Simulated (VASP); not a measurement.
# Shielding tensors and field gradients of BaZrO3

What are the shielding tensors of BaZrO3? The cell has space group Pm-3m. The start is a cell from a database of measured crystal structures.

Calculated with VASP 6.6.1; PBE; plane waves and PAW (Ba_sv_GW, Zr_sv, O), in the first sound run; inputs show where later runs differ.

## 1. Starting point

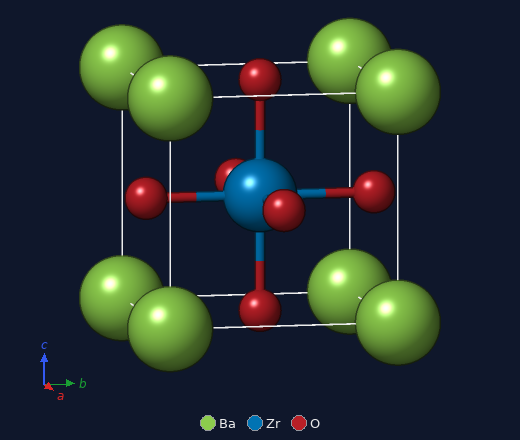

The starting structure, seen slightly off an axis (barium green, zirconium blue, oxygen red). Some periodic images of atoms are drawn too.

Structure file:

```xyz
5
Lattice="4.1913 0.0000 0.0000 0.0000 4.1913 0.0000 0.0000 0.0000 4.1913" Properties=species:S:1:pos:R:3 pbc="T T T"
Ba    0.0000    0.0000    0.0000
Zr    2.0957    2.0957    2.0957
O     0.0000    2.0957    2.0957
O     2.0957    0.0000    2.0957
O     2.0957    2.0957    0.0000
```

## 2. Relaxation

The atoms are relaxed first inside the given cell, which is kept (ISIF = 2), since local probes depend on the positions.

INCAR

```
SYSTEM = BaZrO3
PREC = Accurate
ENCUT = 520
EDIFF = 1E-06
NELM = 100
ISMEAR = 0
SIGMA = 0.05
LREAL = .FALSE.
ALGO = Normal
GGA = PE
NBANDS = 26
LASPH = .TRUE.
LWAVE = .FALSE.
LCHARG = .FALSE.
KPAR = 2
IBRION = 2
NSW = 60
ISIF = 2
EDIFFG = -0.01
```

POSCAR

```
BaZrO3
1.0
    4.1913400000      0.0000000000      0.0000000000
    0.0000000000      4.1913400000      0.0000000000
    0.0000000000      0.0000000000      4.1913400000
Ba Zr O
1 1 3
Direct
    0.0000000000      0.0000000000      0.0000000000
    0.5000000000      0.5000000000      0.5000000000
    0.0000000000      0.5000000000      0.5000000000
    0.5000000000      0.0000000000      0.5000000000
    0.5000000000      0.5000000000      0.0000000000
```

KPOINTS

```
Automatic mesh
0
Gamma
5 5 5
0 0 0
```

Potentials, in the order of the species: Ba_sv_GW, Zr_sv and O (PBE family, release 64).

Started as:

```
$ mpirun -np 2 vasp_std
```

Log:

```text
[banner, memory and clock lines left out]
running    2 mpi-ranks, on    1 nodes
 distrk:  each k-point on    1 cores,    2 groups
 distr:  one band on    1 cores,    1 groups

 POSCAR found type information on POSCAR BaZrO
 POSCAR found :  3 types and       5 ions
 LDA part: xc-table for (Slater+PW92), standard interpolation
 POSCAR, INCAR and KPOINTS ok, starting setup
 FFT: planning ... GRIDC
 FFT: planning ... GRID_SOFT
 FFT: planning ... GRID
 WAVECAR not read
 entering main loop
       N       E                     dE             d eps       ncg     rms          rms(c)
DAV:   1     0.544419653144E+03    0.54442E+03   -0.19142E+04   520   0.162E+03
DAV:   2     0.213648633942E+02   -0.52305E+03   -0.51341E+03   728   0.506E+02
DAV:   3    -0.483489518941E+02   -0.69714E+02   -0.66099E+02   902   0.203E+02
DAV:   4    -0.513573716624E+02   -0.30084E+01   -0.30015E+01   920   0.400E+01
DAV:   5    -0.515165278790E+02   -0.15916E+00   -0.15905E+00   816   0.500E+00    0.289E+01
DAV:   6    -0.430221879233E+02    0.84943E+01   -0.44629E+01   572   0.439E+01    0.116E+01
DAV:   7    -0.431991277931E+02   -0.17694E+00   -0.53314E+00   934   0.212E+01    0.814E+00
DAV:   8    -0.431794137037E+02    0.19714E-01   -0.52575E-01   590   0.491E+00    0.121E+00
DAV:   9    -0.431572866963E+02    0.22127E-01   -0.15143E-01   846   0.264E+00    0.396E-01
DAV:  10    -0.431581976922E+02   -0.91100E-03   -0.12433E-02   630   0.897E-01    0.152E-01
DAV:  11    -0.431583085718E+02   -0.11088E-03   -0.10917E-03   932   0.337E-01    0.597E-02
DAV:  12    -0.431583258210E+02   -0.17249E-04   -0.88382E-05   666   0.738E-02    0.337E-02
DAV:  13    -0.431583278780E+02   -0.20570E-05   -0.12523E-05   786   0.320E-02    0.580E-03
DAV:  14    -0.431583263981E+02    0.14800E-05   -0.48704E-06   634   0.137E-02    0.236E-03
DAV:  15    -0.431583265333E+02   -0.13529E-06   -0.51164E-07   350   0.695E-03
   1 F= -.43158327E+02 E0= -.43158327E+02  d E =-.431583E+02
 curvature:   0.00 expect dE= 0.000E+00 dE for cont linesearch  0.000E+00
 trial: gam= 0.00000 g(F)=  0.000E+00 g(S)=  0.000E+00 ort = 0.000E+00 (trialstep = 0.100E+01)
 search vector abs. value=  0.100E-09
 reached required accuracy - stopping structural energy minimisation
```

Run time: 8.4 s. Hardware: 2 MPI ranks of AMD EPYC 9R45, shared host; peak memory 0.33 GiB; 16 s of CPU time.

The logs omit lines about the potential files and the build; timing stands in the text.

Parts of OUTCAR (step 2):

```text
ion  position               nearest neighbor table
   1  0.000  0.000  0.000-
   2  0.500  0.500  0.500-   3 2.10   4 2.10   5 2.10   5 2.10   4 2.10   3 2.10
   3  0.000  0.500  0.500-   2 2.10   2 2.10
   4  0.500  0.000  0.500-   2 2.10   2 2.10
   5  0.500  0.500  0.000-   2 2.10   2 2.10

  LATTYP: Found a simple cubic cell.
 ALAT       =     4.1913400000

 Subroutine GETGRP returns: Found 48 space group operations
 (whereof 48 operations were pure point group operations)

The static configuration has the point symmetry O_h .

 Found     10 irreducible k-points:

   k-points           NKPTS =     10   k-points in BZ     NKDIM =     10   number of bands    NBANDS=     26

   dimension x,y,z NGX =    32 NGY =   32 NGZ =   32
   dimension x,y,z NGXF=    64 NGYF=   64 NGZF=   64

   ENCUT  =  520.0 eV  38.22 Ry    6.18 a.u.   7.79  7.79  7.79*2*pi/ulx,y,z

   NELECT =      40.0000    total number of electrons

 k-points in reciprocal lattice and weights: Automatic mesh
   0.00000000  0.00000000  0.00000000       0.008
   0.20000000  0.00000000  0.00000000       0.048
   0.40000000  0.00000000  0.00000000       0.048
   0.20000000  0.20000000  0.00000000       0.096
   0.40000000  0.20000000  0.00000000       0.192
   0.40000000  0.40000000  0.00000000       0.096
   0.20000000  0.20000000  0.20000000       0.064
   0.40000000  0.20000000  0.20000000       0.192
   0.40000000  0.40000000  0.20000000       0.192
   0.40000000  0.40000000  0.40000000       0.064

 average (electrostatic) potential at core
       1 -78.8024       2 -76.7180       3 -67.9242       4 -67.9242       5 -67.9242

 E-fermi :   5.4187

 k-point     1 :       0.0000    0.0000    0.0000
  band No.  band energies     occupation
    ...
     16       4.1798      2.00000
     17       4.1798      2.00000
     18       4.9810      2.00000
     19       4.9810      2.00000
     20       4.9810      2.00000
     21       8.4101      0.00000
     22       8.4101      0.00000
     23       8.4101      0.00000
     24       9.9229      0.00000
     25       9.9229      0.00000
    ...

 k-point     2 :       0.2000    0.0000    0.0000
  band No.  band energies     occupation
    ...
     16       3.8641      2.00000
     17       3.9342      2.00000
     18       4.1596      2.00000
     19       4.8693      2.00000
     20       4.8693      2.00000
     21       8.5243      0.00000
     22       9.2321      0.00000
     23       9.2321      0.00000
     24      10.4975      0.00000
     25      10.5250      0.00000
    ...

 k-point     3 :       0.4000    0.0000    0.0000
  band No.  band energies     occupation
    ...
     16       3.5055      2.00000
     17       3.5099      2.00000
     18       3.5927      2.00000
     19       4.7642      2.00000
     20       4.7642      2.00000
     21       8.7368      0.00000
     22      10.6210      0.00000
     23      10.6210      0.00000
     24      11.4987      0.00000
     25      11.6944      0.00000
    ...

  Total        1.9162913      1.9162913      1.9162913      0.0000000      0.0000000      0.0000000
  in kB       41.6978279     41.6978279     41.6978279      0.0000000      0.0000000      0.0000000
  external PRESSURE =      41.6978279 kB  Pullay stress =       0.0000000 kB

  energy-cutoff  :      520.00
  volume of cell :       73.63
      direct lattice vectors                 reciprocal lattice vectors
     4.191340000  0.000000000  0.000000000     0.238587182  0.000000000  0.000000000
     0.000000000  4.191340000  0.000000000     0.000000000  0.238587182  0.000000000
     0.000000000  0.000000000  4.191340000     0.000000000  0.000000000  0.238587182

 POSITION                                       TOTAL-FORCE (eV/Angst)
 -----------------------------------------------------------------------------------
      0.00000      0.00000      0.00000         0.000000      0.000000      0.000000
      2.09567      2.09567      2.09567         0.000000      0.000000      0.000000
      0.00000      2.09567      2.09567         0.000000      0.000000      0.000000
      2.09567      0.00000      2.09567         0.000000      0.000000      0.000000
      2.09567      2.09567      0.00000         0.000000      0.000000      0.000000
 -----------------------------------------------------------------------------------
    total drift:                                0.000000     -0.000000     -0.000000

  FREE ENERGIE OF THE ION-ELECTRON SYSTEM (eV)
  ---------------------------------------------------
  free  energy   TOTEN  =       -43.1583265333 eV

  energy  without entropy=      -43.1583265333  energy(sigma->0) =      -43.15832653

 reached required accuracy - stopping structural energy minimisation

[... 3 further parts left out ...]
```

CONTCAR:

```
BaZrO3
   1.00000000000000
     4.1913400000000003    0.0000000000000000    0.0000000000000000
     0.0000000000000000    4.1913400000000003    0.0000000000000000
     0.0000000000000000    0.0000000000000000    4.1913400000000003
  Ba              Zr              O
     1     1     3
Direct
     0.0000000000000000    0.0000000000000000    0.0000000000000000
     0.5000000000000000    0.5000000000000000    0.5000000000000000
     0.0000000000000000    0.5000000000000000    0.5000000000000000
     0.5000000000000000    0.0000000000000000    0.5000000000000000
     0.5000000000000000    0.5000000000000000    0.0000000000000000
```

The run keeps the 48 symmetry operations of its start, so it cannot find a distortion of lower symmetry.

The forces vanish from the start, and no atom moves.

Numbers from this step:

```
free energy (TOTEN) : -43.16 eV
Fermi energy        : 5.419 eV
pressure            : 4.170 GPa
```

The forces stay under 1e-4 eV/Å.

## 3. Ground state

This step: LDA; plane waves and PAW (Ba_sv_GW, Zr_sv, O) (VASP 6.6.1).

A ground-state run shows first whether the cell has a gap, which the response steps need; its size sets how fine their mesh has to be.

INCAR

```
SYSTEM = BaZrO3
PREC = Accurate
ENCUT = 520
EDIFF = 1E-07
NELM = 100
ISMEAR = 0
SIGMA = 0.01
LREAL = .FALSE.
ALGO = Normal
GGA = CA
NBANDS = 26
LASPH = .TRUE.
LORBIT = 11
LWAVE = .FALSE.
LCHARG = .FALSE.
KPAR = 2
```

POSCAR is that of step 2.

KPOINTS is that of step 2.

Started as:

```
$ mpirun -np 2 vasp_std
```

Log:

```text
[banner, memory and clock lines left out]
running    2 mpi-ranks, on    1 nodes
 distrk:  each k-point on    1 cores,    2 groups
 distr:  one band on    1 cores,    1 groups

 POSCAR found type information on POSCAR BaZrO
 POSCAR found :  3 types and       5 ions
|                                                                             |
|               ----> ADVICE to this user running VASP <----                  |
|                                                                             |
|     You enforced a specific xc type in the INCAR file but a different       |
|     [... a line on the potential file left out ...]
|     I HOPE YOU KNOW WHAT YOU ARE DOING!                                     |
|                                                                             |

 LDA part: xc-table for (Slater(with rela. corr.)+CA(PZ))
 , standard interpolation
 POSCAR, INCAR and KPOINTS ok, starting setup
 FFT: planning ... GRIDC
 FFT: planning ... GRID_SOFT
 FFT: planning ... GRID
 WAVECAR not read
 entering main loop
       N       E                     dE             d eps       ncg     rms          rms(c)
DAV:   1     0.534299274931E+03    0.53430E+03   -0.19109E+04   520   0.162E+03
DAV:   2     0.171413284141E+02   -0.51716E+03   -0.50759E+03   720   0.504E+02
DAV:   3    -0.519940255051E+02   -0.69135E+02   -0.65602E+02   910   0.201E+02
DAV:   4    -0.549807999295E+02   -0.29868E+01   -0.29798E+01   912   0.400E+01
DAV:   5    -0.551418082445E+02   -0.16101E+00   -0.16092E+00   848   0.499E+00    0.295E+01
DAV:   6    -0.474561474149E+02    0.76857E+01   -0.41324E+01   572   0.417E+01    0.126E+01
DAV:   7    -0.474665668688E+02   -0.10419E-01   -0.51728E+00   926   0.206E+01    0.866E+00
DAV:   8    -0.473899597908E+02    0.76607E-01   -0.47977E-01   582   0.473E+00    0.110E+00
DAV:   9    -0.473725351065E+02    0.17425E-01   -0.12160E-01   878   0.238E+00    0.474E-01
DAV:  10    -0.473719860356E+02    0.54907E-03   -0.12634E-02   598   0.881E-01    0.169E-01
DAV:  11    -0.473719302200E+02    0.55816E-04   -0.10579E-03   866   0.362E-01    0.584E-02
DAV:  12    -0.473719232192E+02    0.70008E-05   -0.58890E-05   740   0.584E-02    0.319E-02
DAV:  13    -0.473719228160E+02    0.40319E-06   -0.10743E-05   822   0.298E-02    0.412E-03
DAV:  14    -0.473719226610E+02    0.15501E-06   -0.29527E-06   768   0.101E-02    0.249E-03
DAV:  15    -0.473719225696E+02    0.91430E-07   -0.52669E-07   534   0.561E-03
   1 F= -.47371923E+02 E0= -.47371923E+02  d E =-.987697-138
```

Run time: 6.8 s. Hardware: 2 MPI ranks; peak memory 0.28 GiB.

Parts of OUTCAR (step 3):

```text
The static configuration has the point symmetry O_h .

 Found     10 irreducible k-points:

   NELECT =      40.0000    total number of electrons

 E-fermi :   4.8780

 k-point     1 :       0.0000    0.0000    0.0000
  band No.  band energies     occupation
    ...
     16       3.7914      2.00000
     17       3.7914      2.00000
     18       4.6211      2.00000
     19       4.6211      2.00000
     20       4.6211      2.00000
     21       7.9248      0.00000
     22       7.9248      0.00000
     23       7.9248      0.00000
     24       9.4173      0.00000
     25       9.4173      0.00000
    ...

 k-point     2 :       0.2000    0.0000    0.0000
  band No.  band energies     occupation
    ...
     16       3.4647      2.00000
     17       3.5329      2.00000
     18       3.7798      2.00000
     19       4.5074      2.00000
     20       4.5074      2.00000
     21       8.0407      0.00000
     22       8.7705      0.00000
     23       8.7705      0.00000
     24      10.0086      0.00000
     25      10.0295      0.00000
    ...

  Total       -2.1114125     -2.1114125     -2.1114125     -0.0000000     -0.0000000     -0.0000000
  in kB      -45.9435968    -45.9435968    -45.9435968     -0.0000000     -0.0000000     -0.0000000
  external PRESSURE =     -45.9435968 kB  Pullay stress =       0.0000000 kB

  FREE ENERGIE OF THE ION-ELECTRON SYSTEM (eV)
  ---------------------------------------------------
  free  energy   TOTEN  =       -47.3719225696 eV

  energy  without entropy=      -47.3719225696  energy(sigma->0) =      -47.37192257

 total charge
# of ion       s       p       d       f       tot
--------------------------------------------------
    1        1.879   4.510   0.103   0.020   6.511
    2        2.204   6.084   1.452   0.000   9.740
    3        1.549   3.458   0.000   0.000   5.006
    4        1.549   3.458   0.000   0.000   5.006
    5        1.549   3.458   0.000   0.000   5.006
--------------------------------------------------
tot          8.729  20.967   1.554   0.020  31.270

[... 9 parts as in an earlier step ...]

[... 5 further parts left out ...]
```

The gap is read on the k-mesh alone, so it is an upper bound where the band edges lie off the mesh. The PAW data sets were made with PBE, though LDA sets exist; this is a small mismatch.

A gap read on the k-mesh alone can miss the band edges.

This step gave:

```yaml
free_energy_toten: -47.37 eV
fermi_energy: 4.878 eV
pressure: -4.594 GPa
gap_on_the_k_mesh: 3.223 eV
least_direct_gap_on_the_k_mesh: 3.304 eV
```

The cell has a gap of 3.22 eV on this mesh and a pressure of -4.6 GPa, which holds the misfit of the given cell and coordinates with this functional, and any error of cutoff, mesh and data sets. Spin-orbit coupling is left out, which can shift or reorder these edges.

(Continued in part 2 of 3.)

[Lines on the potential files, build, host, timing and source positions are cut from VASP's logs without a mark.]

[Logs are printed without paths, hosts, clocks, repeated set-up lines and the standing remarks that a program may print on its own settings, such as how far it seeks lower states.]

[Hosts, paths, dates, database ids (printed as entryN), source tags and the programs' standing remarks are cut or masked in the printed files.]
